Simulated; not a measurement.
## Formation energy and levels of the antisite Al_H in AlH3 (R-3c)

Aim: at which Fermi levels does Al_H in AlH3 (R-3c) change its charge? The model is a cell of 64 host atoms with 1 H taken out and 1 Al put in.

Calculated with an electronic-structure code; place-levels on r2SCAN runs: charge-transition levels and formation energies with image-charge correction and potential alignment at the atomic sites.

## (1) Set-up

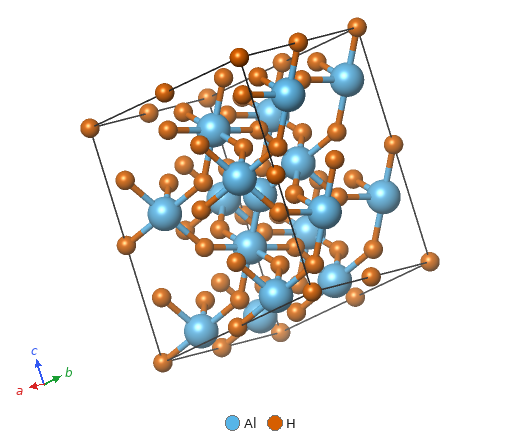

Start, viewed slightly off an axis; aluminium blue, hydrogen orange. Bonds to atoms that aren't drawn are left out. Some periodic images of atoms are drawn too.

The cell holds 64 atoms: 17 Al and 47 H. Cell: a = 9.364 Å, b = 9.364 Å, c = 9.364 Å, α = 56.5°, β = 56.5°, γ = 56.5°. It derives from AlH3 (space group R-3c). Nearest the centre at fractional (0.375, 0.561, 0.689): Al28 at 0.00 Å, Al25 at 1.71 Å, Al58 at 1.71 Å, H31 at 2.41 Å, H23 at 2.41 Å, H29 at 2.41 Å, H13 at 2.41 Å, H32 at 2.42 Å.

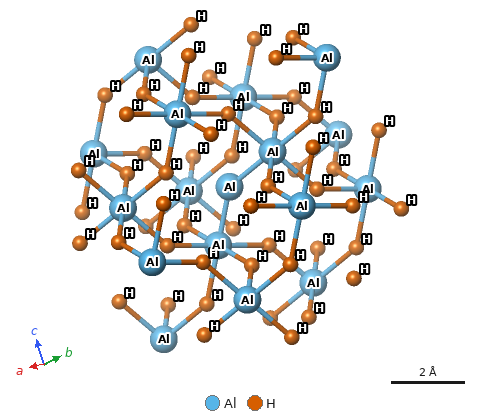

The atoms within 5 Å of the centre. Bonds to atoms that aren't drawn are left out.

Structure file:

```xyz
64
Lattice="4.4328 2.5593 7.8409 -4.4328 2.5593 7.8409 0.0000 -5.1186 7.8409" Properties=species:S:1:pos:R:3 pbc="T T T"
Al    0.0000    0.0000    5.8806
Al    0.0000    0.0000    0.0000
H    -0.8260    1.1286    4.9005
H     1.3904    0.1510    4.9005
H     0.5644    1.2796    6.8608
H    -1.3904   -0.1510    6.8608
H     0.8260   -1.1286    6.8608
H    -0.5644   -1.2796    4.9005
Al    0.0000   -2.5593    9.8011
Al    0.0000   -2.5593    3.9204
H    -0.8260   -1.4307    8.8210
H     1.3904   -2.4083    8.8210
H     0.5644   -1.2796   10.7812
H    -1.3904   -2.7103   10.7812
H     0.8260   -3.6879   10.7812
H    -0.5644   -3.8389    8.8210
Al   -2.2164    1.2796    9.8011
Al   -2.2164    1.2796    3.9204
H    -3.0424    2.4083    8.8210
H    -0.8260    1.4307    8.8210
H    -1.6520    2.5593   10.7812
H    -3.6068    1.1286   10.7812
H    -1.3904    0.1510   10.7812
H    -2.7808    0.0000    8.8210
Al   -2.2164   -1.2796   13.7215
Al   -2.2164   -1.2796    7.8409
H    -3.0424   -0.1510   12.7414
Al   -0.8260   -1.1286   12.7414
H    -1.6520    0.0000   14.7016
H    -3.6068   -1.4307   14.7016
H    -1.3904   -2.4083   14.7016
H    -2.7808   -2.5593   12.7414
Al    2.2164    1.2796    9.8011
Al    2.2164    1.2796    3.9204
H     1.3904    2.4083    8.8210
H     3.6068    1.4307    8.8210
H     2.7808    2.5593   10.7812
H     0.8260    1.1286   10.7812
H     3.0424    0.1510   10.7812
H     1.6520    0.0000    8.8210
Al    2.2164   -1.2796   13.7215
Al    2.2164   -1.2796    7.8409
H     1.3904   -0.1510   12.7414
H     3.6068   -1.1286   12.7414
H     2.7808    0.0000   14.7016
H     0.8260   -1.4307   14.7016
H     3.0424   -2.4083   14.7016
H     1.6520   -2.5593   12.7414
Al    0.0000    2.5593   13.7215
Al    0.0000    2.5593    7.8409
H    -0.8260    3.6879   12.7414
H     1.3904    2.7103   12.7414
H     0.5644    3.8389   14.7016
H    -1.3904    2.4083   14.7016
H     0.8260    1.4307   14.7016
H    -0.5644    1.2796   12.7414
Al    0.0000    0.0000   17.6419
Al    0.0000    0.0000   11.7613
H    -0.8260    1.1286   16.6618
H     1.3904    0.1510   16.6618
H     0.5644    1.2796   18.6220
H    -1.3904   -0.1510   18.6220
H     0.8260   -1.1286   18.6220
H    -0.5644   -1.2796   16.6618
```

Known beforehand: the electronic dielectric constant, (4.62, 4.62, 4.82), and the static one, (11.29, 11.29, 13.67), computed on the host (DFPT, PBEsol, on the r2SCAN cell), and a cell off the functional's own equilibrium shifts the ionic part.

The cell's shortest repeat is 8.9 Å.

## (2) What was run first

Levels follow from differences of total energies between charge states, each relaxed by itself.

Each atom starts 0.05 Å or so off its site in a random direction: a symmetric start keeps its symmetry, and would miss off-centre moves and Jahn–Teller distortions. Forces are taken at the zone centre alone. The cell holds 2 electrons more than the neutral one, with a uniform background that keeps it neutral on the whole.

One state's input; the others differ in charge, spin, start and seed, and in occupations where the table says so.

Input file qm2.relax_smeared/input.yaml:

```yaml
crystal:
  lattice:
    - [2.21641367, 1.27964705, 3.92043063]
    - [-2.21641367, 1.27964705, 3.92043063]
    - [0.0, -2.55929405, 3.92043065]
  atoms:
    - { symbol: Al, position: [0.5, 0.5, 0.5] }
    - { symbol: Al, position: [0.0, 0.0, 0.0] }
    - { symbol: H, position: [0.37732822, 0.75, 0.12267178] }
    - { symbol: H, position: [0.75, 0.12267178, 0.37732822] }
    - { symbol: H, position: [0.87732822, 0.62267178, 0.25] }
    - { symbol: H, position: [0.25, 0.87732822, 0.62267178] }
    - { symbol: H, position: [0.62267178, 0.25, 0.87732822] }
    - { symbol: H, position: [0.12267178, 0.37732822, 0.75] }
  supercell: [2, 2, 2]
  defects: [{ substitution: { at: 27, symbol: Al } }]
total_charge: -2
basis:
  ecutwfc: 500
  xc_grid: 2
hamiltonian:
  xc: r2scan
kpoints:
  mp_grid: { grid: [1, 1, 1] }
scf:
  occupations: { method: fermi_dirac, width: 0.01 }
  max_iter: 100
output:
  forces: true
  charged_corrections:
    epsilon: [4.62, 4.62, 4.82]
    static_epsilon: [11.29, 11.29, 13.67]
relax:
  f_tol: 0.02
  max_steps: 80
  random_displacement: { amplitude: 0.05, seed: 7286 }
checkpoint:
  write: "../qm2.relax_smeared.run"
  compress: false
  write_wavefunctions: true
  write_every: 100000
```

On the command line:

```
> dft run input.yaml --threads 2 --pin off --max-ram 3768MiB --backend cpu --events-out ev --progress --plain --runs-dir out
```

Defect states can disperse in a cell of this size, so the energy is taken again at a 2×2×2 shifted mesh, on the relaxed structure.

The run of this state that the levels use, under r2SCAN:

Input file qm2.point/input.yaml:

```yaml
crystal:
  checkpoint: "../qm2.relax_smeared.run"
  host: checkpoint
total_charge: -2
basis:
  ecutwfc: 500
  xc_grid: 2
hamiltonian:
  xc: r2scan
kpoints:
  mp_grid: { grid: [2, 2, 2], shift: [0.5, 0.5, 0.5] }
scf:
  occupations: { method: fermi_dirac, width: 0.01 }
  max_iter: 100
output:
  forces: true
  eigenvalues: true
  charged_corrections:
    epsilon: [4.62, 4.62, 4.82]
    static_epsilon: [11.29, 11.29, 13.67]
    defect_position: [0.375, 0.55869, 0.69131]
  eigenstates: { localisation: true }
  populations: true
  band_densities: [{ bands: [v1, v1] }, { bands: [c1, c1] }]
  write_density: true
  write_potential: true
  volumetric_format: npy
checkpoint:
  read: "../qm2.relax_smeared.run"
  write: "../qm2.point.run"
  compress: false
  write_wavefunctions: false
  write_every: 100000
```

Relaxations under r2SCAN at the zone centre alone; times on 2 threads of Intel Xeon Platinum 8259CL at 2.50GHz (Skylake/Cascade Lake), shared host:

| charge | moment (μB) | occupations | outcome | steps | largest displacement against the far atoms (Å) | time |
| --- | --- | --- | --- | --- | --- | --- |
| −2 | 0 | fixed | not converged | - | - | 1.7 min |
| −2 | 0 | fermi-dirac | converged | 16 | 1.32 | 3 min |
| −1 | 1 | fixed | converged | 14 | 1.57 | 6.1 min |
| 0 | 0 | fixed | converged | 16 | 1.58 | 2.8 min |
| +1 | 1 | fixed | converged | 14 | 1.56 | 6.4 min |
| +2 | 0 | fixed | converged | 15 | 1.54 | 2.6 min |

Single points under r2SCAN at a 2×2×2 shifted mesh; times on 2 threads of Intel Xeon Platinum 8259CL at 2.50GHz (Skylake/Cascade Lake), shared host:

| charge | moment (μB) | occupations | outcome | time |
| --- | --- | --- | --- | --- |
| −2 | 0 | fermi-dirac | converged | 63 s |
| −1 | 1 | fermi-dirac | converged | 3.4 min |
| 0 | 0 | fermi-dirac | converged | 58 s |
| +1 | 1 | fermi-dirac | converged | 2.9 min |
| +2 | 0 | fermi-dirac | converged | 60 s |

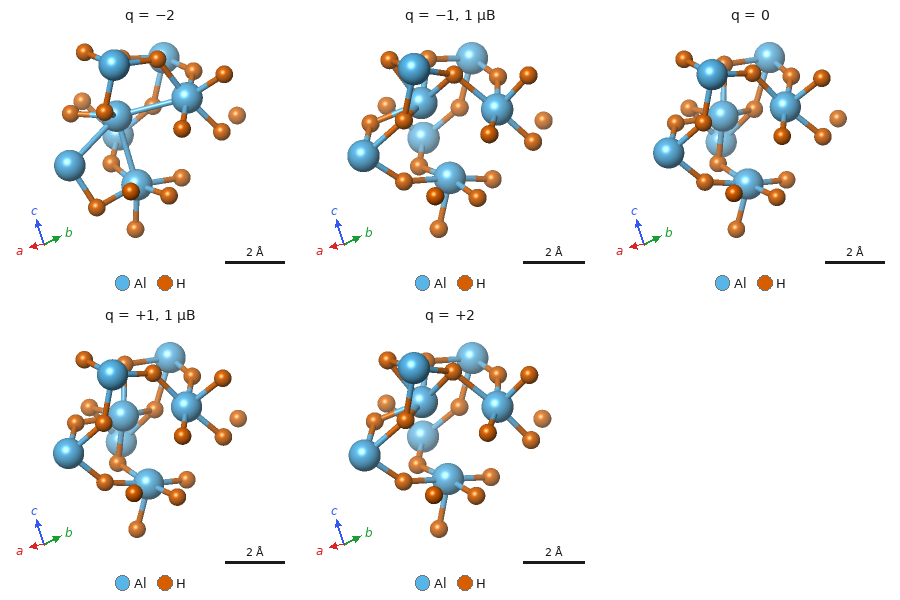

The structures near the centre after relaxation with r2SCAN, by charge. Bonds to atoms that aren't drawn are left out.

Distances (Å) from Al28 to the nearest atoms after relaxation with r2SCAN:

| charge | moment (μB) | 1. | 2. | 3. | 4. | 5. | 6. |
| --- | --- | --- | --- | --- | --- | --- | --- |
| −2 | 0 | H 1.65 | H 1.73 | H 2.28 | Al 2.47 | Al 2.51 | Al 2.52 |
| −1 | 1 | H 1.80 | H 1.82 | H 1.85 | H 1.86 | H 1.91 | Al 2.57 |
| 0 | 0 | H 1.77 | H 1.78 | H 1.78 | H 1.81 | H 1.88 | Al 2.56 |
| +1 | 1 | H 1.76 | H 1.77 | H 1.79 | H 1.82 | H 1.91 | Al 2.57 |
| +2 | 0 | H 1.75 | H 1.76 | H 1.81 | H 1.84 | H 1.94 | Al 2.58 |

## (3) Placing the levels, r2SCAN

A charged cell interacts with its images and the background, and its potential has another zero than the host's. place-levels removes the first by a point-charge model, screened by the static dielectric constant since the ions have relaxed around the charge, and the second by comparing potentials at atoms far from the defect.

The host is a run of the defect-free crystal in the same cutoffs, grids and k-points, so that basis and sampling errors cancel in part in the differences. The host is run in a cell of 8 atoms on a matching mesh. Its band edges are searched through the zone by a band path, so the gap is smaller than, or equal to, that on the mesh. Chemical potentials are energies per atom of H (H2 molecule) and Al (fcc), run with the same functional and cutoff.

Input file levels.point.yaml:

```yaml
host:
  run: host.point.run
states: [qm2.point.run, qm1_M1.point.run, q0.point.run, qp1_M1.point.run, qp2.point.run]
geometry_from:
  qm2.point.run: qm2.relax_smeared.run
  qm1_M1.point.run: qm1_M1.relax.run
  q0.point.run: q0.relax.run
  qp1_M1.point.run: qp1_M1.relax.run
  qp2.point.run: qp2.relax.run
  host.point.run: host.relax.run
chemical_potentials:
  H:
    energy: -15.945667
    dataset: "<sha256 of the dataset>"
  Al:
    energy: -540.416008
    dataset: <sha256 of the dataset>
```

On the command line:

```
> dft place-levels levels.point.yaml -- --threads 2 --pin off --max-ram 3768MiB
```

Numbers of over 12 decimals in the logs are rounded to 6 here.

The program printed:

```text
[... repeated set-up lines and file paths are left out, and long positions are rounded to six places ...]
(+2/+1) 3.077 eV above the valence edge (+3.286 eV without the band-filling correction), in the conduction band; not on the lower envelope
(+1/0) 3.039 eV above the valence edge (+3.521 eV without the band-filling correction), 0.000 eV under the conduction edge; not on the lower envelope
(0/-1) 3.186 eV above the valence edge (+4.091 eV without the band-filling correction), in the conduction band
(-1/-2) 3.502 eV above the valence edge (+3.635 eV without the band-filling correction), in the conduction band
(+2/0) 3.058 eV above the valence edge (+3.404 eV without the band-filling correction), in the conduction band: charges between them are lowest nowhere
formation energy of charge +2: -2.440 eV with the Fermi level at the valence edge
formation energy of charge +1: +0.637 eV with the Fermi level at the valence edge
formation energy of charge 0: +3.676 eV with the Fermi level at the valence edge
formation energy of charge -1: +6.862 eV with the Fermi level at the valence edge
formation energy of charge -2: +10.364 eV with the Fermi level at the valence edge
  edges by r2scan, gap 3.039 eV; the host is sampled to repeats of 17.73 Å
  the defect's cells are sampled to repeats of 17.73 Å, like sampling
  charge +2: -9944.9165 eV with its correction of +1.389 eV, at epsilon [11.29, 11.29, 13.67], aligned at sites: +0.2682 eV, mean over 4 atomic sites at or beyond 4.43 Å from the defect at [0.3750, 0.5587, 0.6913], with +0.000000 for the charge's moments and [...]
  charge +1: -9940.7805 eV with its correction of +0.623 eV, at epsilon [11.29, 11.29, 13.67], aligned at sites: +0.4096 eV, mean over 4 atomic sites at or beyond 4.43 Å from the defect at [0.3750, 0.5587, 0.6913], with +0.000000 for the charge's moments and [...]
  charge 0: +0.000 eV for its dipole among its images, +0.235 omitted
  charge -1: -9931.4685 eV with its correction of -0.416 eV, at epsilon [11.29, 11.29, 13.67], aligned at sites: +0.6291 eV, mean over 4 atomic sites at or beyond 4.43 Å from the defect at [0.3750, 0.5587, 0.6913], with +0.000000 for the charge's moments and [...]
  states[1] (qm1_M1.point.run): levels filled in part (TS 0.003 eV): its energy is of no whole electron's
  charge -2: -9926.9838 eV with its correction of -0.506 eV, at epsilon [11.29, 11.29, 13.67], aligned at sites: +0.6789 eV, mean over 4 atomic sites at or beyond 4.43 Å from the defect at [0.3750, 0.5587, 0.6913], with +0.000000 for the charge's moments and [...]
  states[0] (qm2.point.run): levels filled in part (TS 0.007 eV): its energy is of no whole electron's
  of states[4] (qp2.point.run): how wide its charge is, is not read beside other atoms or cores, and a band state would take no correction. [...]
  of states[3] (qp1_M1.point.run): how wide its charge is, is not read beside other atoms or cores, and a band state would take no correction. [...]
  of states[2] (q0.point.run): a band-filling correction moves a carrier to the host's band edge, which changes its energy by -0.691 eV; [...]
  of states[1] (qm1_M1.point.run): how wide its charge is, is not read beside other atoms or cores, and a band state would take no correction. [...]
  of states[0] (qm2.point.run): how wide its charge is, is not read beside other atoms or cores, and a band state would take no correction. [...]
```

Run time: 0.66 s. Hardware: 2 threads of Intel Xeon Platinum 8259CL at 2.50GHz (Skylake/Cascade Lake), shared host.

Levels between the charges placed, in eV above the valence top:

|  | gap (eV) | (+2/+1) | (+1/0) | (0/−1) | (−1/−2) |
| --- | --- | --- | --- | --- | --- |
| r2SCAN | 3.04 | 3.08 | 3.04 | 3.19 | 3.50 |

Corrections by state:

| charge | moment (μB) | image terms and alignment (eV) | band filling (eV) | ε used | over the lowest of its charge, as the program ranks them, band filling apart (eV) |
| --- | --- | --- | --- | --- | --- |
| +2 | 0.0 | 1.389 | - | principal values (11.29, 11.29, 13.67) | 0.000 |
| +1 | 1.0 | 0.623 | -0.209 | principal values (11.29, 11.29, 13.67) | 0.000 |
| 0 | 0.0 | 0.000 | -0.691 | - | 0.000 |
| −1 | 1.0 | -0.416 | -1.597 | principal values (11.29, 11.29, 13.67) | 0.000 |
| −2 | 0.0 | -0.506 | -1.730 | principal values (11.29, 11.29, 13.67) | 0.000 |

From the program's caveats on the states, each cut to its opening words:

- charge +2, +1 (1 μB), −1 (1 μB), −2: how wide its charge is, is not read beside other atoms or cores, and a band state would take no correction
- charge +2, +1 (1 μB), 0, −1 (1 μB), −2: its alignment with the host at atomic sites is doubtful: the cell is too small to show whether the defect's potential has decayed: take a larger one
- charge +2, +1 (1 μB): its alignment with the host at atomic sites is doubtful: the bonds of the host's hydrogens, which are not read, differ in the charged cell from the host's by [...]
- charge +2: the host's ions (past the first shell or, of a walk that freed a part, those that it held) aren't shown at rest: they stand up to 0.269 Å off their sites, 0.42 [...]
- charge +2: its sublattices stand up to 0.0367 Å off the host's, which by the two runs' forces adds about +0.07 eV to its energy against the host's, and moves the band [...]
- charge +1 (1 μB): a band-filling correction moves a carrier to the host's band edge, which changes its energy by -0.209 eV
- charge +1 (1 μB): the host's ions (past the first shell or, of a walk that freed a part, those that it held) aren't shown at rest: they stand up to 0.296 Å off their sites, 0.84 [...]
- charge +1 (1 μB): the far atoms show a dipole or second moment of the defect's charge, for which the correction takes or leaves out 0.142 eV: further moments aren't read, and [...]
- charge +1 (1 μB): its sublattices stand up to 0.0304 Å off the host's, which by the two runs' forces adds about +0.04 eV to its energy against the host's, and moves the band [...]
- charge +1 (1 μB): its moments are held at its close (magnetization.spin_locking), by a field of 0.119 eV a Bohr magneton, and its energy and levels are of the state that this [...]
- charge +1 (1 μB), −1 (1 μB): flagged: stability check not made
- charge 0: a band-filling correction moves a carrier to the host's band edge, which changes its energy by -0.691 eV
- charge 0: the far atoms show a dipole or second moment of the defect's charge, for which the correction takes or leaves out 0.235 eV: further moments aren't read, and [...]
- charge 0: its sublattices stand up to 0.0295 Å off the host's, which by the two runs' forces adds about +0.02 eV to its energy against the host's, and moves the band [...]

Chemical potentials of the elements' reference phases, run alike. Formation energies (elemental references), with the Fermi level at the valence top and at the conduction bottom (gap 3.04 eV):

| charge | at valence top (eV) | at conduction bottom (eV) | correction included (eV) |
| --- | --- | --- | --- |
| +2 | -2.44 | 3.64 | 1.39 |
| +1 | 0.64 | 3.68 | 0.41 |
| 0 | 3.68 | 3.68 | -0.69 |
| −1 | 6.86 | 3.82 | -2.01 |
| −2 | 10.36 | 4.29 | -2.24 |

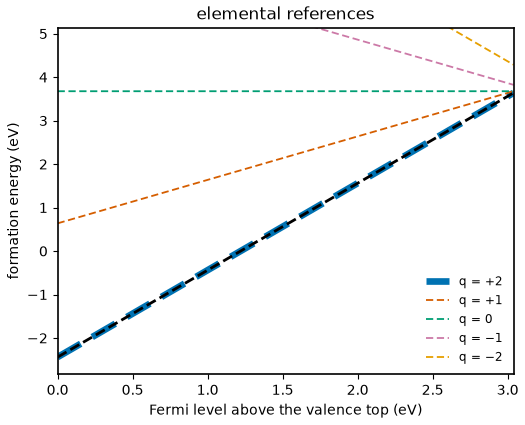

Formation energy against Fermi level; the thick line follows the lowest charge state.

Charge +2 is the lowest state across the whole gap, so no transition level lies in it.

## (4) What a wrong or other choice does

In this try the input is made faulty on purpose, to show what that does.

A choice is tested by changing it alone.

levels.try0.yaml is levels.point.yaml with these lines changed:

```diff
+epsilon: 1.0001
+static_epsilon: 1.0001
```

On the command line:

```
> dft place-levels levels.try0.yaml -- --threads 2 --pin off --max-ram 3768MiB
```

The program printed:

```text
(+2/+1) 0.096 eV beneath the valence edge (-1.156 eV without the band-filling correction), in the valence band
(+1/0) 2.040 eV above the valence edge, 0.999 eV under the conduction edge
[...]
formation energy of charge +2: +2.424 eV with the Fermi level at the valence edge
formation energy of charge +1: +2.328 eV with the Fermi level at the valence edge
formation energy of charge 0: +4.368 eV with the Fermi level at the valence edge
formation energy of charge -1: +7.603 eV with the Fermi level at the valence edge
formation energy of charge -2: +10.642 eV with the Fermi level at the valence edge
  edges by r2scan, gap 3.039 eV; the host is sampled to repeats of 17.73 Å
[... the lines on each state left out ...]
```

The job ended after 0.67 s (2 threads of Intel Xeon Platinum 8259CL at 2.50GHz (Skylake/Cascade Lake), shared host).

The change: no screening of the image charge.

Levels in eV above the valence top; the changed ones are not the defect's:

|  | gap (eV) | (+2/+1) | (+1/0) | (0/−1) | (−1/−2) |
| --- | --- | --- | --- | --- | --- |
| changed | 3.04 | -0.10 | 2.04 | 3.23 | 3.04 |
| as set up | 3.04 | 3.08 | 3.04 | 3.19 | 3.50 |

The largest shift is 3.17 eV, band-filling terms included.

## (5) What a wrong or other choice does

In this try the input is made faulty on purpose, to show what that does.

Another version of the file is tried.

levels.try1.yaml is levels.point.yaml with these lines changed:

```diff
-  run: host.point.run
+  run: qm2.point.run
```

On the command line:

```
> dft place-levels levels.try1.yaml -- --threads 2 --pin off --max-ram 3768MiB
```

The program printed:

```text
Error: geometry_from (host.point.run): no state or end of a change is of that run, nor, for geometry_from, the host
```

It took 0.02 s on 2 threads of Intel Xeon Platinum 8259CL at 2.50GHz (Skylake/Cascade Lake), shared host.

The change: a defect cell named as host.

The command refused this file.

## (6) What came out

* gap of the host: 3.04 eV (r2SCAN)
* level (plus 2/plus 1): 3.08 eV above the valence top, past the conduction bottom, not a change between lowest states (3.29 eV above the valence top without the band-filling term)
* level (plus 1/0): 3.04 eV above the valence top, at the conduction bottom, not a change between lowest states (3.52 eV above the valence top without the band-filling term)
* level (0/minus 1): 3.19 eV above the valence top, past the conduction bottom (4.09 eV above the valence top without the band-filling term)
* level (minus 1/minus 2): 3.50 eV above the valence top, past the conduction bottom (3.63 eV above the valence top without the band-filling term)
* lowest of the charges placed, just above the valence top (0.02 eV): +2
* lowest of the charges placed, just below the conduction bottom (0.02 eV): +2
* lowest formation energy at mid-gap of the charges run, elemental references: 0.60 eV

What this shows: Of the charges placed (−2, −1, 0, +1 and +2), +2 is the lowest from 0.02 eV above the valence top to 0.02 eV below the conduction bottom, a gap of 3.04 eV. Charges above +2 were not placed, so these runs say nothing of levels that involve them. States placed: +2 at 0 μB; +1 at 1 μB; 0 at 0 μB; −1 at 1 μB; −2 at 0 μB. Other spin states or structures, where not listed, weren't placed. The program finds carriers beyond a band edge of the host and adds a band-filling term at charge −2 (-1.73 eV), −1 (-1.60 eV), 0 (-0.69 eV) and +1 (-0.21 eV); steps to such a charge show no bound level, and a defect level inside a band would be read the same way. At charge −2, −1, 0, +1 and +2 the atom put in ends up to 1.6 Å from its starting place, so the name tells the start alone and the levels can join different sites. The program doubts the alignment of potentials for at least one state, a sign that the cell is small. What this leaves open: the images are only 8.9 Å apart; r2SCAN makes the gap too small and tends to spread out bound carriers; force components of up to 0.30 eV/Å remain in a run at the final settings.

[Logs are printed without paths, hosts, clocks, repeated set-up lines and the standing remarks that a program may print on its own settings, such as how far it seeks lower states.]

[Hosts, paths, dates, database ids (printed as entryN), source tags and the programs' standing remarks are cut or masked in the printed files.]

[Where a table of states has a column of steps, it counts the stored structures, which are thinned; the runs took as many ionic steps or more.]

[A defect's name tells the site on which it was built; relaxed atoms can leave that site.]

[For some hosts the program warned that the k-mesh of the response run may be too coarse for force constants and the static dielectric constant; such warnings are not shown here.]
